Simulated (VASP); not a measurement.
# Zn2Se: phonons from a supercell, part 3 of 3

Aim: the phonon dispersion and thermal properties of Zn2Se. The cell is invented: it takes the structure of a Materials Project entry for Cu2Se (space group 225 there), with some of its atoms replaced by other elements, volume scaled by an estimate. It may not be a known or stable phase.

VASP 6.6.1; PBE; plane waves and PAW (Se, Zn); invented cell.

So far. Step 2 (Relax the host): The run ended after 4 ionic steps, 0.119 eV below its first step, once forces and stress met EDIFFG = -0.02. Step 3 (Tight relaxation): The run ended after 4 ionic steps, 0.001 eV below its first step, once forces and stress met EDIFFG = -0.002.

## 4. Force constants in the supercell (continued)

OUTCAR, selected parts (step 4):

```text
  LATTYP: Found a face centered cubic cell.
 ALAT       =    12.8497684680

The static configuration has the point symmetry O_h .

 Found      8 irreducible k-points:

   k-points           NKPTS =      8   k-points in BZ     NKDIM =      8   number of bands    NBANDS=    148

   dimension x,y,z NGX =    56 NGY =   56 NGZ =   56
   dimension x,y,z NGXF=   112 NGYF=  112 NGZF=  112

   ENCUT  =  350.0 eV  25.72 Ry    5.07 a.u.  13.86 13.86 13.86*2*pi/ulx,y,z

   NELECT =     240.0000    total number of electrons

 E-fermi :   2.6184

 k-point     1 :       0.0000    0.0000    0.0000
  band No.  band energies     occupation
    ...
    119       0.9487      2.00000
    120       0.9488      2.00000
    121       2.5117      1.77567
    122       2.5150      1.75823
    123       2.5183      1.74040
    124       4.3166     -0.00000
    125       4.3169     -0.00000
    126       4.3174     -0.00000
    127       4.4304     -0.00000
    128       5.0714     -0.00000
    ...

 k-point     2 :       0.2500    0.0000    0.0000
  band No.  band energies     occupation
    ...
    116       1.2152      2.00000
    117       1.2167      2.00000
    118       1.4255      2.00000
    119       1.4276      2.00000
    120       1.4278      2.00000
    121       2.9482     -0.04161
    122       2.9523     -0.03977
    123       2.9538     -0.03911
    124       3.2662     -0.00005
    125       4.3099     -0.00000
    ...

  energy-cutoff  :      350.00
  volume of cell :      530.43
      direct lattice vectors                 reciprocal lattice vectors
     0.000000000  6.424884234  6.424884234    -0.077822414  0.077822414  0.077822414
     6.424884234  0.000000000  6.424884234     0.077822414 -0.077822414  0.077822414
     6.424884234  6.424884234  0.000000000     0.077822414  0.077822414 -0.077822414

 POSITION                                       TOTAL-FORCE (eV/Angst)
 -----------------------------------------------------------------------------------
      0.00000      0.00000      0.00000        -0.000010     -0.000188     -0.000188
      3.21244      3.21244      0.00000        -0.000013     -0.000176      0.000176
      3.21244      0.00000      3.21244        -0.000013      0.000176     -0.000176
      6.42488      3.21244      3.21244        -0.004147      0.004865      0.004865
      0.00000      3.21244      3.21244        -0.000010      0.000188      0.000188
      3.21244      6.42488      3.21244        -0.004170      0.005092     -0.005092
      3.21244      3.21244      6.42488        -0.004170     -0.005092      0.005092
      6.42488      6.42488      6.42488        -0.004147     -0.004865     -0.004865
      4.80366      4.81866      4.81866         0.021635     -0.000000      0.000000
      8.03111      8.03111      4.81866        -0.000683     -0.001427      0.000002
      8.03111      4.81866      8.03111        -0.000683      0.000002     -0.001427
     11.24355      8.03111      8.03111        -0.001481     -0.000000      0.000000
      4.81866      8.03111      8.03111        -0.001492     -0.000000      0.000000
      8.03111     11.24355      8.03111        -0.000683     -0.000002      0.001427
      8.03111      8.03111     11.24355        -0.000683      0.001427     -0.000002
     11.24355     11.24355     11.24355        -0.000906     -0.000000      0.000000
      1.60622      1.60622      1.60622         0.000771     -0.000000      0.000000
      4.81866      4.81866      1.60622         0.001216     -0.001535      0.000003
      4.81866      1.60622      4.81866         0.001216      0.000003     -0.001535
      8.03111      4.81866      4.81866        -0.003314     -0.000000      0.000000
      1.60622      4.81866      4.81866        -0.003526     -0.000000     -0.000000
      4.81866      8.03111      4.81866         0.001216     -0.000003      0.001535
      4.81866      4.81866      8.03111         0.001216      0.001535     -0.000003
      8.03111      8.03111      8.03111         0.002865     -0.000000      0.000000
 -----------------------------------------------------------------------------------
    total drift:                                0.000843      0.000001      0.000001

  FREE ENERGIE OF THE ION-ELECTRON SYSTEM (eV)
  ---------------------------------------------------
  free  energy   TOTEN  =       -43.6352498083 eV

  energy  without entropy=      -43.6296926073  energy(sigma->0) =      -43.63339741

 Eigenvectors and eigenvalues of the dynamical matrix
 ----------------------------------------------------

   1 f  =    3.799286 THz    23.871616 2PiTHz  126.730529 cm-1    15.712576 meV
             X         Y         Z           dx          dy          dz
      0.000000  0.000000  0.000000     0.067363   -0.039648   -0.113316
      3.212442  3.212442  0.000000    -0.169336    0.201446    0.113316
      3.212442  0.000000  3.212442     0.169336    0.039648   -0.158280
      6.424884  3.212442  3.212442    -0.067363   -0.201446    0.158280
      0.000000  3.212442  3.212442    -0.067363   -0.201446    0.158280
      3.212442  6.424884  3.212442     0.169336    0.039648   -0.158280
      3.212442  3.212442  6.424884    -0.169336    0.201446    0.113316
      6.424884  6.424884  6.424884     0.067363   -0.039648   -0.113316
      4.818663  4.818663  4.818663     0.042655    0.022147    0.001708
[...]
8.031105  8.031105  4.818663    -0.080656    0.152693    0.000075
      8.031105  4.818663  8.031105     0.080656   -0.129026    0.143673
     11.243547  8.031105  8.031105    -0.035505   -0.152693   -0.143673
      4.818663  8.031105  8.031105    -0.035505   -0.152693   -0.143673
      8.031105 11.243547  8.031105     0.080656   -0.129026    0.143673
      8.031105  8.031105 11.243547    -0.080656    0.152693    0.000075
     11.243547 11.243547 11.243547     0.035505    0.129026   -0.000075
      1.606221  1.606221  1.606221     0.035505    0.129026   -0.000075
      4.818663  4.818663  1.606221    -0.080656    0.152693    0.000075
      4.818663  1.606221  4.818663     0.080656   -0.129026    0.143673
      8.031105  4.818663  4.818663    -0.035505   -0.152693   -0.143673
      1.606221  4.818663  4.818663    -0.035505   -0.152693   -0.143673
      4.818663  8.031105  4.818663     0.080656   -0.129026    0.143673
      4.818663  4.818663  8.031105    -0.080656    0.152693    0.000075
      8.031105  8.031105  8.031105     0.035505    0.129026   -0.000075

   3 f  =    3.799286 THz    23.871616 2PiTHz  126.730529 cm-1    15.712576 meV
             X         Y         Z           dx          dy          dz
      0.000000  0.000000  0.000000     0.070035    0.163384   -0.099418
      3.212442  3.212442  0.000000     0.218774    0.015853    0.099418
      3.212442  0.000000  3.212442    -0.218774   -0.163384   -0.153824
      6.424884  3.212442  3.212442    -0.070035   -0.015853    0.153824
      0.000000  3.212442  3.212442    -0.070035   -0.015853    0.153824
      3.212442  6.424884  3.212442    -0.218774   -0.163384   -0.153824
      3.212442  3.212442  6.424884     0.218774    0.015853    0.099418
      6.424884  6.424884  6.424884     0.070035    0.163384   -0.099418
      4.818663  4.818663  4.818663     0.028750   -0.133333    0.000470
      8.031105  8.031105  4.818663    -0.168010   -0.091061   -0.000470
      8.031105  4.818663  8.031105     0.168010    0.133333    0.115095
     11.243547  8.031105  8.031105    -0.028750    0.091061   -0.115095
      4.818663  8.031105  8.031105    -0.028750    0.091061   -0.115095
      8.031105 11.243547  8.031105     0.168010    0.133333    0.115095
      8.031105  8.031105 11.243547    -0.168010   -0.091061   -0.000470
     11.243547 11.243547 11.243547     0.028750   -0.133333    0.000470
      1.606221  1.606221  1.606221     0.028750   -0.133333    0.000470
      4.818663  4.818663  1.606221    -0.168010   -0.091061   -0.000470
      4.818663  1.606221  4.818663     0.168010    0.133333    0.115095
      8.031105  4.818663  4.818663    -0.028750    0.091061   -0.115095
      1.606221  4.818663  4.818663    -0.028750    0.091061   -0.115095
      4.818663  8.031105  4.818663     0.168010    0.133333    0.115095
      4.818663  4.818663  8.031105    -0.168010   -0.091061   -0.000470
      8.031105  8.031105  8.031105     0.028750   -0.133333    0.000470

   4 f  =    3.799286 THz    23.871616 2PiTHz  126.730529 cm-1    15.712576 meV
             X         Y         Z           dx          dy          dz
      0.000000  0.000000  0.000000    -0.018208    0.196932    0.166211
      3.212442  3.212442  0.000000    -0.016508    0.195263   -0.166211
      3.212442  0.000000  3.212442     0.016508   -0.196932    0.090103
      6.424884  3.212442  3.212442     0.018208   -0.195263   -0.090103
      0.000000  3.212442  3.212442     0.018208   -0.195263   -0.090103
      3.212442  6.424884  3.212442     0.016508   -0.196932    0.090103
      3.212442  3.212442  6.424884    -0.016508    0.195263   -0.166211
      6.424884  6.424884  6.424884    -0.018208    0.196932    0.166211
      4.818663  4.818663  4.818663    -0.251934   -0.016080    0.000012
      8.031105  8.031105  4.818663    -0.052787    0.043053   -0.000012
      8.031105  4.818663  8.031105     0.052787    0.016080    0.001309
     11.243547  8.031105  8.031105     0.251934   -0.043053   -0.001309
      4.818663  8.031105  8.031105     0.251934   -0.043053   -0.001309
      8.031105 11.243547  8.031105     0.052787    0.016080    0.001309
      8.031105  8.031105 11.243547    -0.052787    0.043053   -0.000012
     11.243547 11.243547 11.243547    -0.251934   -0.016080    0.000012
      1.606221  1.606221  1.606221    -0.251934   -0.016080    0.000012
      4.818663  4.818663  1.606221    -0.052787    0.043053   -0.000012
      4.818663  1.606221  4.818663     0.052787    0.016080    0.001309
      8.031105  4.818663  4.818663     0.251934   -0.043053   -0.001309
      1.606221  4.818663  4.818663     0.251934   -0.043053   -0.001309
      4.818663  8.031105  4.818663     0.052787    0.016080    0.001309
      4.818663  4.818663  8.031105    -0.052787    0.043053   -0.000012
      8.031105  8.031105  8.031105    -0.251934   -0.016080    0.000012

   5 f  =    3.799286 THz    23.871616 2PiTHz  126.730529 cm-1    15.712576 meV
             X         Y         Z           dx          dy          dz
      0.000000  0.000000  0.000000    -0.026066   -0.086703    0.239395
      3.212442  3.212442  0.000000     0.031495   -0.016612   -0.239395
      3.212442  0.000000  3.212442    -0.031495    0.086703   -0.215600
      6.424884  3.212442  3.212442     0.026066    0.016612    0.215600
      0.000000  3.212442  3.212442     0.026066    0.016612    0.215600
      3.212442  6.424884  3.212442    -0.031495    0.086703   -0.215600
    [... 1824 further lines ...]
      4.818663  8.031105  4.818663    -0.000000    0.000000    0.000000
      4.818663  4.818663  8.031105    -0.000000   -0.000000   -0.000000
      8.031105  8.031105  8.031105    -0.000000   -0.000000    0.000000

 ELASTIC MODULI CONTR FROM IONIC RELAXATION (kBar)
 Direction    XX          YY          ZZ          XY          YZ          ZX
 --------------------------------------------------------------------------------
 XX           0.0000      0.0000      0.0000      0.0000      0.0000      0.0000
 YY           0.0000      0.0000      0.0000      0.0000      0.0000      0.0000
 ZZ           0.0000      0.0000      0.0000      0.0000      0.0000      0.0000
 XY           0.0000      0.0000      0.0000      0.0000      0.0000      0.0000
 YZ           0.0000      0.0000      0.0000      0.0000      0.0000      0.0000
 ZX           0.0000      0.0000      0.0000      0.0000      0.0000      0.0000
 --------------------------------------------------------------------------------

[... 1 part as in an earlier step ...]

[... 7 further parts left out ...]
```

CONTCAR:

```
Zn2Se
   1.00000000000000
     0.0000000000000000    6.4248842340000003    6.4248842340000003
     6.4248842340000003    0.0000000000000000    6.4248842340000003
     6.4248842340000003    6.4248842340000003    0.0000000000000000
  Se              Zn
     8    16
Direct
     0.0000000000000000    0.0000000000000000    0.0000000000000000
     0.0000000000000000    0.0000000000000000    0.5000000000000000
     0.0000000000000000    0.5000000000000000    0.0000000000000000
     0.0000000000000000    0.5000000000000000    0.5000000000000000
     0.5000000000000000    0.0000000000000000    0.0000000000000000
     0.5000000000000000    0.0000000000000000    0.5000000000000000
     0.5000000000000000    0.5000000000000000    0.0000000000000000
     0.5000000000000000    0.5000000000000000    0.5000000000000000
     0.3761673362082247    0.3738326637917754    0.3738326637917754
     0.3750000000000000    0.3750000000000000    0.8750000000000000
     0.3750000000000000    0.8750000000000000    0.3750000000000000
     0.3750000000000000    0.8750000000000000    0.8750000000000000
     0.8750000000000000    0.3750000000000000    0.3750000000000000
     0.8750000000000000    0.3750000000000000    0.8750000000000000
     0.8750000000000000    0.8750000000000000    0.3750000000000000
     0.8750000000000000    0.8750000000000000    0.8750000000000000
     0.1250000000000000    0.1250000000000000    0.1250000000000000
     0.1250000000000000    0.1250000000000000    0.6250000000000000
     0.1250000000000000    0.6250000000000000    0.1250000000000000
     0.1250000000000000    0.6250000000000000    0.6250000000000000
     0.6250000000000000    0.1250000000000000    0.1250000000000000
     0.6250000000000000    0.1250000000000000    0.6250000000000000
     0.6250000000000000    0.6250000000000000    0.1250000000000000
     0.6250000000000000    0.6250000000000000    0.6250000000000000
```

The last energy, forces, stress and levels in OUTCAR belong to the last displaced cell, not to the cell of POSCAR.

This step gave:

```yaml
electrons: 240
lowest_frequency: -141.0 cm⁻¹
highest_frequency: 126.7 cm⁻¹
dynamically_stable: no
```

No long-range dipole term. Phonon branches along the path, in cm⁻¹:

| point | branch 1 | branch 2 | branch 3 | branch 4 | branch 5 | branch 6 | branch 7 | branch 8 | branch 9 |
| --- | --- | --- | --- | --- | --- | --- | --- | --- | --- |
| Γ | 0 | 0 | 0 | 61 | 61 | 61 | 110 | 110 | 110 |
| X | -141 | 35 | 35 | 57 | 59 | 59 | 88 | 127 | 127 |
| W | -84 | -84 | 33 | 52 | 66 | 92 | 92 | 98 | 125 |
| K | -111 | -32 | 22 | 56 | 63 | 77 | 96 | 112 | 121 |
| Γ | 0 | 0 | 0 | 61 | 61 | 61 | 110 | 110 | 110 |
| L | -70 | 22 | 22 | 62 | 62 | 89 | 94 | 115 | 115 |
| U | -111 | -32 | 22 | 56 | 63 | 77 | 96 | 112 | 121 |
| W | -84 | -84 | 33 | 52 | 66 | 92 | 92 | 98 | 125 |
| L | -70 | 22 | 22 | 62 | 62 | 89 | 94 | 115 | 115 |
| K | -111 | -32 | 22 | 56 | 63 | 77 | 96 | 112 | 121 |
| jump to U | -111 | -32 | 22 | 56 | 63 | 77 | 96 | 112 | 121 |
| X | -141 | 35 | 35 | 57 | 59 | 59 | 88 | 127 | 127 |

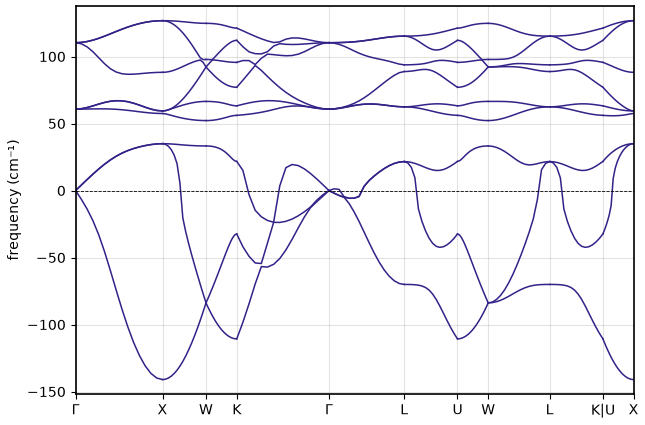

Phonon branches along the path.

The phonon density of states has structure finer than the step of the table below, so its rows give means over 20 cm⁻¹, whole bins alone (the curve runs from -167 to 153 cm⁻¹). Peaks (cm⁻¹: height): 20.3: 0.0648, 65.2: 0.296, 95.7: 0.181, 114.9: 0.126.

Table of phonon density of states by frequency; means over each step:

| frequency (cm⁻¹) | phonon density of states (states/cm⁻¹/cell) |
| --- | --- |
| -140 | 0.00130 |
| -120 | 0.00571 |
| -100 | 0.00948 |
| -80 | 0.0171 |
| -60 | 0.0185 |
| -40 | 0.0153 |
| -20 | 0.0161 |
| 0 | 0.0129 |
| 20 | 0.0443 |
| 40 | 0.00868 |
| 60 | 0.112 |
| 80 | 0.0393 |
| 100 | 0.0700 |
| 120 | 0.0754 |
| 140 | 0 |

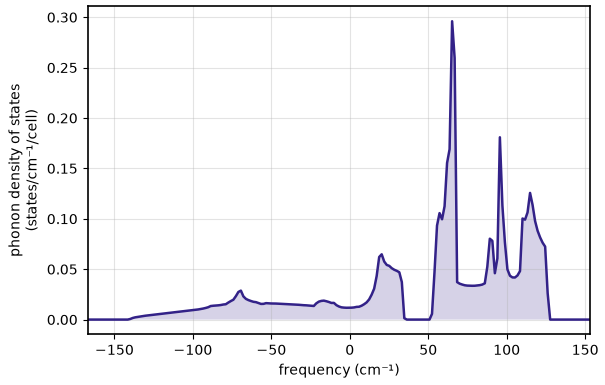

Phonon density of states against frequency.

## 5. Outcome

```yaml
highest_frequency: 127 cm⁻¹
lowest_frequency: -141 cm⁻¹
```

**Reading.** The spectrum reaches 127 cm⁻¹, and its lowest point lies at -141 cm⁻¹. Imaginary modes (printed as negative) make the structure unstable in the harmonic picture at these settings. Where their wave vectors fit the supercell they are computed directly; elsewhere they may come from the interpolation. Frequencies between the wave vectors that fit the supercell are interpolated.

Measured cost of the runs behind these results (VASP, PBE, Zn2Se), all on 4 MPI ranks of AMD EPYC 9R14 (Zen 4), shared host:

| run | atoms | k-mesh | cutoff | wall time |
| --- | --- | --- | --- | --- |
| cell relaxation | 3 | 5×5×5 | 360 eV | 7.4 s |
| cell relaxation | 3 | 9×9×9 | 350 eV | 18 s |
| finite displacements | 24 | 4×4×4 | 350 eV | 10 min |

[Lines on the potential files, build, host, timing and source positions are cut from VASP's logs without a mark.]

[Logs are printed without paths, hosts, clocks, repeated set-up lines and the standing remarks that a program may print on its own settings, such as how far it seeks lower states.]

[Hosts, paths, dates, database ids (printed as entryN), source tags and the programs' standing remarks are cut or masked in the printed files.]

[Runs that stopped without an error message from VASP are left out.]
